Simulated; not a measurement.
## Geometry relaxation, with input and output: GaSb

System: GaSb (Imm2, 2 atoms in the cell).
Method: DFT PBE, scalar-relativistic, plane waves, PAW, PAW set soft_1, no spin polarisation.

The structure derives from a Materials Project entry. Figures and captions count atoms from 1; the log counts them from 0 in places.

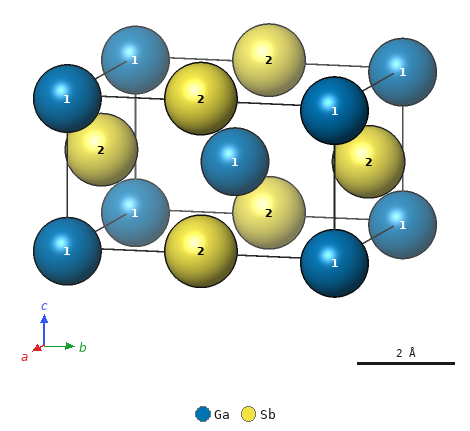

Fig. 1: The input geometry (spheres-only view of the cell 2 times as large as that of the calculation, set on its symmetry axes, seen slightly off an axis; atoms are numbered from 1 in the order of the input).

### Input
```yaml
crystal:
  lattice:
    - [-1.6058087246, 2.5947686715, 2.8829486782]
    - [1.6058087246, -2.5947686715, 2.8829486782]
    - [1.6058087246, 2.5947686715, -2.8829486782]
  atoms:
    - { symbol: Ga, position: [0.0, -0.024909567, -0.024909567] }
    - { symbol: Sb, position: [0.5, 0.5142638776, 0.0142638776] }
basis:
  ecutwfc: 420
kpoints:
  mp_grid: { grid: [16, 16, 16] }
hamiltonian:
  xc: pbe
  pseudopotentials: { kind: paw, paw: { folder: soft_1 } }
scf:
  occupations: { method: gaussian, width: 0.15 }
output:
  forces: true
  stress: true
  eigenvalues: true
relax:
  adjacent_minimum: "off"
  f_tol: 0.01
  max_steps: 50
```

Machine: 2 threads of Arm Neoverse N1, 98 GiB of memory available, shared host.

Launch command:
```bash
dft run input.yaml --threads 2 --pin off --max-ram 4096MiB --backend cpu --events-out ev --progress --plain --runs-dir out
```

### The program's output
```
Warning: output.stress: scf.convergence.dr2_threshold = 1e-7 eV (the SCF's general default) is looser than the 2e-10 eV advised for a printed stress (1e-10 eV for each atom of the cell: 2). What an SCF threshold leaves in a stress goes as its square root, and in the free energy as the threshold itself, and one threshold admits the most on a small cell: of the crystals measured, under no hybrid functional and no lock of the moments, on runs that ended without the residual-converged pass, on stresses that held no estimate of that error, the worst erred by over 100 MPa in a component at 1e-7 eV an atom and by under 5 at 1e-10. Every solve of this run answers to scf.convergence.dr2_threshold, and the tensor of one is reported: a single SCF on the reported geometry and on this run's grids (its basis.xc_grid and basis.ecutrho_ratio typed), with scf.convergence.dr2_threshold at 2e-10 eV or tighter, prints it and tightens no other solve. Else set scf.convergence.dr2_threshold to 2e-10 eV or tighter. The threshold is an SCF's pass mark: one that does not reach it within its budget of iterations ends unconverged, or closes short of it on a stop that the run arms, and scf.convergence.dr2_threshold's page says what that costs each kind of run
Engine: dft, aarch64-unknown-linux-gnu
Pseudopotentials: kind: paw
Pseudopotential: Ga, paw, valence charge 13, recommended cutoff 420 eV (normal), [file]
Pseudopotential: Sb, paw, valence charge 15, recommended cutoff 420 eV (normal), [file]
Functional definition: PBE
  parameter kappa = 0.804
  parameter beta = 0.06672455060314922
  exchange = pbe_x(kappa = kappa, mu = beta*pi^2/3)
  correlation = pbe_c(beta = beta)
Crystal: 2 atoms, lattice volume = 48.050 Å³
Basis set: ecut = 420 eV, 929 PW (Γ), exchange–correlation on 60×60×60 points (8 copies of the dense FFT grid, shifted against one another)
Bands: 18, of which v1, the nominal top of the filled ones, is band 14 counted from 1 (13 counted from 0)
Symmetry: 4 space group operations
Space group: Imm2 (ITA 44), of the structure as read, at distance tolerance 3.6e-5 Å
k-points: 621 of 4096 (time reversal used)
Non-local potential: Ga, projectors of the file, l = 0: 2, l = 1: 2, l = 2: 3, l = 3: 1
Non-local potential: Sb, projectors of the file, l = 0: 2, l = 1: 2, l = 2: 2, l = 3: 1
PAW form: soft (Blöchl's): semilocal exchange-correlation on the pseudo side does not see the compensation charge
PAW one-centre angular grid: Ga, 590 points (default); XC on 64 Gauss nodes
PAW one-centre angular grid: Sb, 590 points (default); XC on 64 Gauss nodes
Initial density: superposition of atomic densities (chi_scale 0.1, normalization cell, long waves kept (reshape's long-wave potential 0.00 eV rms))
Initial wavefunctions: pseudopotential atomic-orbital guess
Functional: x = pbe(κ = 0.804, μ = 0.2195149727645171), c = pbe(β = 0.06672455060314922)
SCF iter   1: F=—  HF=-10267.603535 eV  |F-HF|=—  |Δ(HF+E_count)|=         —  Δρ=2.36e-2  dr2=2.41e-1  ethr=3.10e-3  ⟨swp⟩=5.7  Hψ=55119  notcnv=0
preconditioner: auto → Kerker (q_TF=auto, 2.493 Å⁻¹)  [metal: Δε(μ)=0.011 eV  Ē_g=20.828 eV  σ=0.150 eV  W_gap=0.04  n_scr=16 (ndim 8)  ℏωp=28.3 eV  f_vac=0.000  D(μ)=0.90/eV (n_scr^D=4)]
SCF iter   2: F=—  HF=-10267.560306 eV  |F-HF|=—  |Δ(HF+E_count)|=   4.32e-2  Δρ=1.37e-2  dr2=8.75e-2  ethr=8.60e-4  ⟨swp⟩=1.9  Hψ=17139  notcnv=0  defer=19
SCF iter   3: F=—  HF=-10267.539606 eV  |F-HF|=—  |Δ(HF+E_count)|=   2.07e-2  Δρ=2.45e-3  dr2=2.78e-3  ethr=3.13e-4  ⟨swp⟩=3.0  Hψ=21710  notcnv=0  defer=19
SCF iter   4: F=—  HF=-10267.538153 eV  |F-HF|=—  |Δ(HF+E_count)|=   1.45e-3  Δρ=1.26e-3  dr2=4.45e-4  ethr=9.93e-6  ⟨swp⟩=2.0  Hψ=16700  notcnv=0  defer=19
SCF iter   5: F=—  HF=-10267.538158 eV  |F-HF|=—  |Δ(HF+E_count)|=   5.51e-6  Δρ=4.30e-4  dr2=6.69e-5  ethr=1.59e-6  ⟨swp⟩=2.0  Hψ=14830  notcnv=0  defer=64
SCF iter   6: F=—  HF=-10267.538173 eV  |F-HF|=—  |Δ(HF+E_count)|=   1.46e-5  Δρ=9.04e-5  dr2=4.60e-6  ethr=2.39e-7  ⟨swp⟩=2.0  Hψ=12559  notcnv=0  defer=65
SCF iter   7: F=-10267.538175 eV  HF=-10267.538175 eV  |F-HF|=8.67e-8  |Δ(HF+E_count)|=   1.63e-6  Δρ=2.33e-5  dr2=3.39e-7  ethr=8.93e-9  ⟨swp⟩=7.5  Hψ=52815  notcnv=0
SCF 1 converged in 7 iterations: F = -10267.538175 eV  dr2 = 3.39e-7
  greatest PAW one-centre occupation: 0.996 electrons in one spin orbital (limit 2), on the Sb atom at site 1 (counted from 0), in its partial waves of l = 2
relax step   1: F+E_penalty+E_count = -10267.53817464 eV  Δ(F+E_penalty+E_count) = +0.000e0 eV  max|allowed force component| = 4.596e-3 eV/Å  Δτ_max = 0.0000 Å  (7 SCF iters, dr2 threshold 2.50e-6 eV, accepted)
Initial density: handed on by an earlier stage of this run
Initial wavefunctions: those handed on with the density
iter 1 solved again at ethr=1.21e-9 eV; its pass at ethr=3.10e-3 eV (dr2=3.39e-7 eV) is discarded
SCF iter   1: F=—  HF=-10267.538173 eV  |F-HF|=—  |Δ(HF+E_count)|=         —  Δρ=2.33e-5  dr2=3.39e-7  ethr=1.21e-9  ⟨swp⟩=1.0  Hψ=37326  notcnv=0
preconditioner: auto → Kerker (q_TF=auto, 2.493 Å⁻¹)  [metal: Δε(μ)=0.008 eV  Ē_g=14.400 eV  σ=0.150 eV  W_gap=0.03  n_scr=16 (ndim 8)  ℏωp=22.7 eV  f_vac=0.000  D(μ)=0.86/eV (n_scr^D=4)]
SCF iter   2: F=—  HF=-10267.538175 eV  |F-HF|=—  |Δ(HF+E_count)|=   1.82e-6  Δρ=1.70e-5  dr2=1.90e-7  ethr=1.21e-9  ⟨swp⟩=1.0  Hψ=11097  notcnv=0
SCF iter   3: F=-10267.538175 eV  HF=-10267.538175 eV  |F-HF|=2.96e-9  |Δ(HF+E_count)|=   6.31e-8  Δρ=2.92e-6  dr2=3.04e-9  ethr=3.57e-10  ⟨swp⟩=3.0  Hψ=42149  notcnv=0
SCF 2 converged in 3 iterations: F = -10267.538175 eV  dr2 = 3.04e-9
relax step   2: F+E_penalty+E_count = -10267.53817467 eV  Δ(F+E_penalty+E_count) = -2.910e-8 eV  max|allowed force component| = 4.583e-3 eV/Å  Δτ_max = 0.0000 Å  (3 SCF iters, accepted)
iter 1 solved again at ethr=8.12e-9 eV; its pass at ethr=3.10e-3 eV (dr2=2.27e-6 eV) is discarded
SCF iter   1: F=—  HF=-10267.538187 eV  |F-HF|=—  |Δ(HF+E_count)|=         —  Δρ=1.19e-4  dr2=2.30e-6  ethr=8.12e-9  ⟨swp⟩=2.6  Hψ=40516  notcnv=0
preconditioner: auto → Kerker (q_TF=auto, 2.493 Å⁻¹)  [metal: Δε(μ)=0.007 eV  Ē_g=14.400 eV  σ=0.150 eV  W_gap=0.03  n_scr=16 (ndim 8)  ℏωp=22.7 eV  f_vac=0.000  D(μ)=0.86/eV (n_scr^D=4)]
SCF iter   2: F=—  HF=-10267.538188 eV  |F-HF|=—  |Δ(HF+E_count)|=   1.47e-6  Δρ=6.33e-5  dr2=7.35e-7  ethr=8.12e-9  ⟨swp⟩=1.0  Hψ=11097  notcnv=0
SCF iter   3: F=-10267.538188 eV  HF=-10267.538188 eV  |F-HF|=3.27e-9  |Δ(HF+E_count)|=   4.67e-8  Δρ=9.28e-6  dr2=3.11e-8  ethr=3.57e-10  ⟨swp⟩=4.7  Hψ=52181  notcnv=0
SCF 3 converged in 3 iterations: F = -10267.538188 eV  dr2 = 3.11e-8
relax step   3: F+E_penalty+E_count = -10267.53818836 eV  Δ(F+E_penalty+E_count) = -1.370e-5 eV  max|allowed force component| = 4.441e-3 eV/Å  Δτ_max = 0.0015 Å  (3 SCF iters, accepted)
SCF iter   1: F=—  HF=-10267.538487 eV  |F-HF|=—  |Δ(HF+E_count)|=         —  Δρ=3.72e-3  dr2=2.26e-3  ethr=8.10e-5  ⟨swp⟩=4.9  Hψ=40486  notcnv=0  defer=81
preconditioner: auto → Kerker (q_TF=auto, 2.493 Å⁻¹)  [metal: Δε(μ)=0.002 eV  Ē_g=14.401 eV  σ=0.150 eV  W_gap=0.01  n_scr=16 (ndim 8)  ℏωp=22.7 eV  f_vac=0.000  D(μ)=0.85/eV (n_scr^D=4)]
SCF iter   2: F=—  HF=-10267.538199 eV  |F-HF|=—  |Δ(HF+E_count)|=   2.88e-4  Δρ=1.96e-3  dr2=7.01e-4  ethr=8.06e-6  ⟨swp⟩=1.1  Hψ=16287  notcnv=0  defer=79
SCF iter   3: F=—  HF=-10267.538239 eV  |F-HF|=—  |Δ(HF+E_count)|=   4.00e-5  Δρ=2.75e-4  dr2=2.89e-5  ethr=2.50e-6  ⟨swp⟩=2.0  Hψ=15522  notcnv=0  defer=79
SCF iter   4: F=—  HF=-10267.538248 eV  |F-HF|=—  |Δ(HF+E_count)|=   9.09e-6  Δρ=1.04e-4  dr2=2.89e-6  ethr=1.03e-7  ⟨swp⟩=2.1  Hψ=17177  notcnv=0  defer=79
SCF iter   5: F=—  HF=-10267.538245 eV  |F-HF|=—  |Δ(HF+E_count)|=   3.25e-6  Δρ=2.78e-5  dr2=3.34e-7  ethr=1.03e-8  ⟨swp⟩=2.0  Hψ=16700  notcnv=0  defer=79
SCF iter   6: F=-10267.538245 eV  HF=-10267.538245 eV  |F-HF|=1.86e-8  |Δ(HF+E_count)|=   8.99e-8  Δρ=9.53e-6  dr2=5.03e-8  ethr=3.57e-10  ⟨swp⟩=6.7  Hψ=55479  notcnv=0
SCF 4 converged in 6 iterations: F = -10267.538245 eV  dr2 = 5.03e-8
relax step   4: F+E_penalty+E_count = -10267.53824466 eV  Δ(F+E_penalty+E_count) = -5.630e-5 eV  max|allowed force component| = 5.964e-3 eV/Å  Δτ_max = 0.0474 Å  (6 SCF iters, accepted)
SCF iter   1: F=—  HF=-10267.538405 eV  |F-HF|=—  |Δ(HF+E_count)|=         —  Δρ=2.13e-3  dr2=7.33e-4  ethr=2.66e-5  ⟨swp⟩=4.7  Hψ=36843  notcnv=0  defer=78
preconditioner: auto → Kerker (q_TF=auto, 2.493 Å⁻¹)  [metal: Δε(μ)=0.004 eV  Ē_g=14.400 eV  σ=0.150 eV  W_gap=0.01  n_scr=16 (ndim 8)  ℏωp=22.7 eV  f_vac=0.000  D(μ)=0.86/eV (n_scr^D=4)]
SCF iter   2: F=—  HF=-10267.538312 eV  |F-HF|=—  |Δ(HF+E_count)|=   9.32e-5  Δρ=1.13e-3  dr2=2.27e-4  ethr=2.62e-6  ⟨swp⟩=1.1  Hψ=16325  notcnv=0  defer=78
SCF iter   3: F=—  HF=-10267.538326 eV  |F-HF|=—  |Δ(HF+E_count)|=   1.45e-5  Δρ=1.56e-4  dr2=9.08e-6  ethr=8.12e-7  ⟨swp⟩=2.0  Hψ=15584  notcnv=0  defer=78
SCF iter   4: F=—  HF=-10267.538331 eV  |F-HF|=—  |Δ(HF+E_count)|=   4.14e-6  Δρ=7.70e-5  dr2=1.77e-6  ethr=3.24e-8  ⟨swp⟩=2.0  Hψ=16408  notcnv=0  defer=78
SCF iter   5: F=-10267.538328 eV  HF=-10267.538328 eV  |F-HF|=9.54e-8  |Δ(HF+E_count)|=   2.33e-6  Δρ=1.53e-5  dr2=9.85e-8  ethr=3.57e-10  ⟨swp⟩=4.9  Hψ=53474  notcnv=0
SCF 5 converged in 5 iterations: F = -10267.538328 eV  dr2 = 9.85e-8
relax step   5: F+E_penalty+E_count = -10267.53832831 eV  Δ(F+E_penalty+E_count) = -8.365e-5 eV  max|allowed force component| = 1.947e-3 eV/Å  Δτ_max = 0.0272 Å  (5 SCF iters, accepted)
```

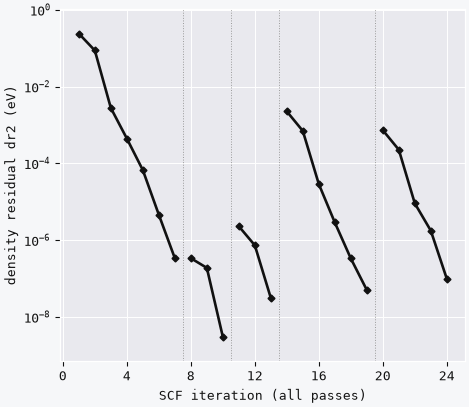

Fig. 2: Convergence of the self-consistent field: density residual dr2 against the SCF iteration. The dotted lines part the SCF passes of the relaxation: geometry steps, rejected trials and re-solves on a re-selected basis. The 5 passes take 3 to 7 iterations each, 24 in all.

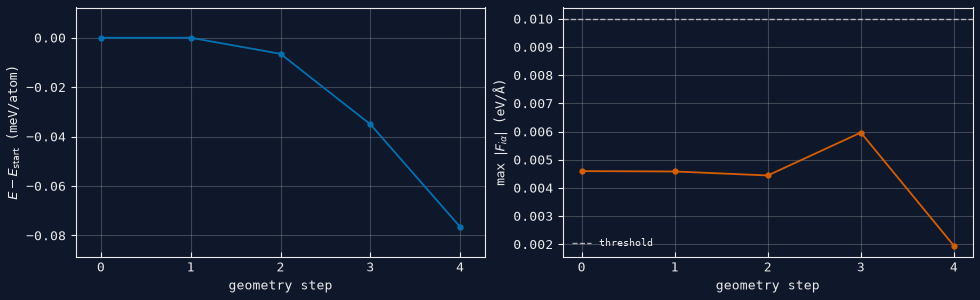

Fig. 3: Progress of the relaxation, step by step (the first geometry is step 0 here and step 1 in the log).

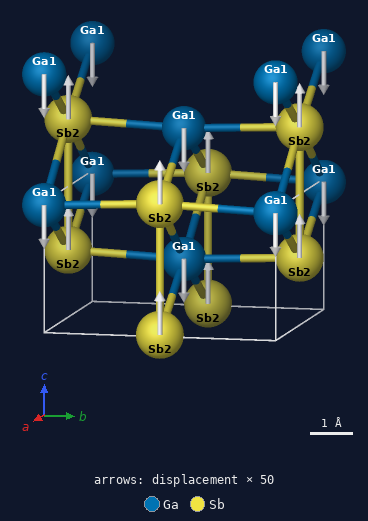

Fig. 4: The starting structure with the displacements as white arrows, magnified 50 times (ball-and-stick view of the cell 2 times as large as that of the calculation, set on its symmetry axes, repeated 1 × 1 × 2, seen slightly off an axis). The energy falls by 0.1 meV per atom in 4 geometry steps. Largest force component: 0.0046 eV/Å at the start, 0.0019 eV/Å at the end. The largest moves, 0.022 Å, are those of Ga1 and Sb2. By element the largest moves are Ga 0.022 Å, Sb 0.022 Å. The cell doesn't change. Among the contacts that change: Ga1–Sb2 3.120 → 3.144 Å. The space group stays Imm2 (No. 44). (Atoms are counted from 1 in the order of the input.)

```
SCF converged after 5 iterations
Free energy (F): -10267.538328 eV
Harris-Foulkes:  -10267.538328 eV  (|F-HF|=9.54e-8)
Internal energy: -10267.528700 eV  (E = F + TS)
E sigma→0 (E₀):  -10267.533514 eV
Entropy (-TS):   -0.009629 eV (-4.814 meV/atom)
Fermi energy:    10.140954 eV
--- Per-component energies (eV) ---
  E_band       = -192.642948
  E_kinetic    = 273.012753
  E_local      = -2816.264851  (includes V_loc(G=0)·N_el)
  E_nonlocal   = 292.705142
  E_hartree    = 1478.960449
  E_xc         = -162.240884
  E_vxc        = -146.655154  (∫ρ·V_xc dr)
  E_paw        = -6529.322943  (= ΣΔE_a)
  E_vpaw       = -753.361867  (= ΣTr[D̂ρ^β])
  E_aug_tail   = -0.000083  (compensation charges beyond the density's cutoff)
  E_ewald      = -2804.378282
  E_smearing   = -0.009629  (= −TS)
  E_closure    = -0.000000  (closes the sum)
  Σ components = -10267.538328   (vs F -10267.538328, Δ=0.00e0)
--- Forces (eV/Å), atoms counted from 1 ---
  atom   1  Ga    -0.00184718     0.00000000     0.00000000
  atom   2  Sb     0.00204697     0.00000000     0.00000000
  max |Σ_I F_I| component: 2.00e-4 eV/Å
--- Stress (GPa, compression-positive) ---
        0.092588       0.000000       0.000000
        0.000000       0.341473       0.000000
        0.000000       0.000000      -0.244988
  P = ⅓ Tr σ = 0.0630 GPa (0.630 kbar)
--- Band table (eV; the first three rows and the last of 621) ---
  k-point 0: bands = ["-18.8851", "-18.8025", "-18.7872", "-18.7726", "-18.7723", "-4.7799", "-4.6973", "-4.6970", "-4.6947", "-4.6641", "-1.8103", "7.4053", "8.1058", "8.7216", "13.7272", "14.7322", "16.3264", "17.5705"]
  k-point 1: bands = ["-18.8807", "-18.8038", "-18.7884", "-18.7723", "-18.7723", "-4.7753", "-4.6981", "-4.6967", "-4.6963", "-4.6658", "-1.7344", "7.0381", "8.6213", "8.6795", "13.8871", "14.1628", "16.4010", "16.7720"]
  k-point 2: bands = ["-18.8682", "-18.8077", "-18.7920", "-18.7721", "-18.7712", "-4.7622", "-4.7052", "-4.6978", "-4.6943", "-4.6708", "-1.5067", "6.5980", "8.5752", "9.4863", "12.9234", "14.3236", "15.1361", "16.6075"]
  k-point 620: bands = ["-18.8852", "-18.7999", "-18.7839", "-18.7786", "-18.7599", "-4.7813", "-4.7721", "-4.6894", "-4.6671", "-4.6574", "0.7948", "4.4553", "5.0367", "5.4495", "12.5784", "16.2779", "20.1530", "20.2019"]
--- Relaxed structure (5 steps of the walk, 5 accepted, 0 SCFs on fresh bases) ---
  F+E_penalty+E_count = -10267.53832831 eV   max|allowed force component| = 1.947e-3 eV/Å
  atoms:
    - { symbol: Ga, position: [0.0, -0.03165170015512758, -0.03165170015512758] }
    - { symbol: Sb, position: [0.5, 0.5210060107551276, 0.021006010755127598] }
```

### Trajectory as extended XYZ (Å, eV, eV/Å), 5 frames, from step=1 to step=5
```
2
Lattice="-1.6058 2.5948 2.8829 1.6058 -2.5948 2.8829 1.6058 2.5948 -2.8829" Properties=species:S:1:pos:R:3:forces:R:3 step=1 energy=-10267.53817
Ga   -0.0800    0.0000    0.0000   -0.0046   0.0000   0.0000
Sb    0.0458    0.0000    2.8829    0.0046   0.0000   0.0000
2
Lattice="-1.6058 2.5948 2.8829 1.6058 -2.5948 2.8829 1.6058 2.5948 -2.8829" Properties=species:S:1:pos:R:3:forces:R:3 step=2 energy=-10267.53817
Ga   -0.0800    0.0000    0.0000   -0.0046   0.0000   0.0000
Sb    0.0458    0.0000    2.8829    0.0046   0.0000   0.0000
2
Lattice="-1.6058 2.5948 2.8829 1.6058 -2.5948 2.8829 1.6058 2.5948 -2.8829" Properties=species:S:1:pos:R:3:forces:R:3 step=3 energy=-10267.53819
Ga   -0.0815    0.0000    0.0000   -0.0044   0.0000   0.0000
Sb    0.0473    0.0000    2.8829    0.0045   0.0000   0.0000
2
Lattice="-1.6058 2.5948 2.8829 1.6058 -2.5948 2.8829 1.6058 2.5948 -2.8829" Properties=species:S:1:pos:R:3:forces:R:3 step=4 energy=-10267.53824
Ga   -0.1289    0.0000    0.0000    0.0059   0.0000   0.0000
Sb    0.0947    0.0000    2.8829   -0.0060   0.0000   0.0000
2
Lattice="-1.6058 2.5948 2.8829 1.6058 -2.5948 2.8829 1.6058 2.5948 -2.8829" Properties=species:S:1:pos:R:3:forces:R:3 step=5 energy=-10267.53833
Ga   -0.1017    0.0000    0.0000   -0.0018   0.0000   0.0000
Sb    0.0675    0.0000    2.8829    0.0020   0.0000   0.0000
```

### Key numbers

```json
{"quantity": "outcome", "value": "converged"}
{"quantity": "space group (tolerance 0.01 Å)", "value": "Imm2 (44)"}
{"quantity": "electrons treated", "value": "28"}
{"quantity": "free energy", "value": "−10267.5383 eV"}
{"quantity": "Fermi energy", "value": "10.141 eV"}
{"quantity": "gap on the k-point mesh", "value": "none (metallic)"}
{"quantity": "pressure", "value": "0.06 GPa"}
{"quantity": "final volume", "value": "48.05 Å³"}
{"quantity": "largest force (length of the vector) at the end", "value": "0.002 eV/Å"}
{"quantity": "final cell", "value": "a = 4.198 Å, b = 4.198 Å, c = 4.198 Å, α = 135.02°, β = 103.64°, γ = 93.25°"}
{"quantity": "wall time", "value": "3.9 min (CPU time 7.7 min)"}
{"quantity": "peak memory", "value": "0.82 GiB"}
```

### Remarks

The program warns: the SCF threshold is looser than advised for the printed stress.
